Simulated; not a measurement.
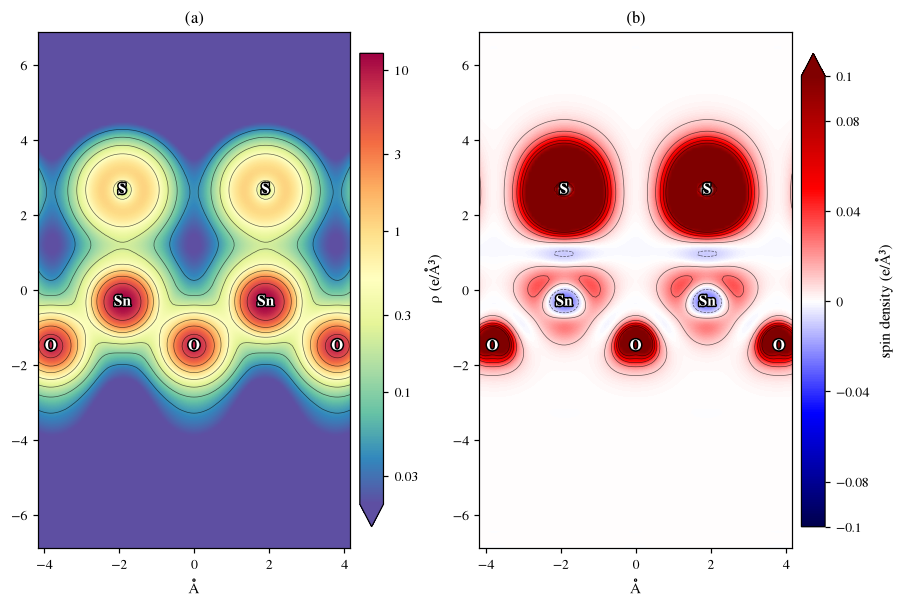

Figure 1: Sn2SO2 (slab). (a) valence electron density; (b) magnetisation density (up minus down) on the (010) plane of the calculation cell, a cut from vacuum to vacuum.

A point of a scan over the structure, not its minimum; not relaxed (largest force 0.6 eV/Å); PAW files of the earlier set (soft_1); spin-polarised.

Method: DFT PBE+D3(BJ), scalar-relativistic, plane waves, PAW.

Core electrons are frozen (PAW), and the valence fields are smoothed inside the atomic spheres.

> Describe what can be read from this map.

The section cuts through O, Sn and S sites. Sn–O (2.25 Å): the density is about 0.45 e/Å³ at the midpoint. Sn–S (2.99 Å): ρ is about 0.22 e/Å³ halfway. The density dies away to nearly zero in the vacuum. The spin density sits on S: +1.4 μB in one cell of 5 atoms, with smaller moments on other sites: Sn (up to +0.07 μB) and O (up to +0.07 μB): a single local moment. The cell of the calculation (5 atoms) carries 2.0 μB of net spin moment.

Time and hardware: the PBE+D3(BJ) single point behind this (5 atoms in its input) took 53 s (wall time) on one thread of Intel Xeon Platinum 8175M (Skylake/Cascade Lake), with a peak memory of 0.52 GiB. The host was shared, and the program was a development build.
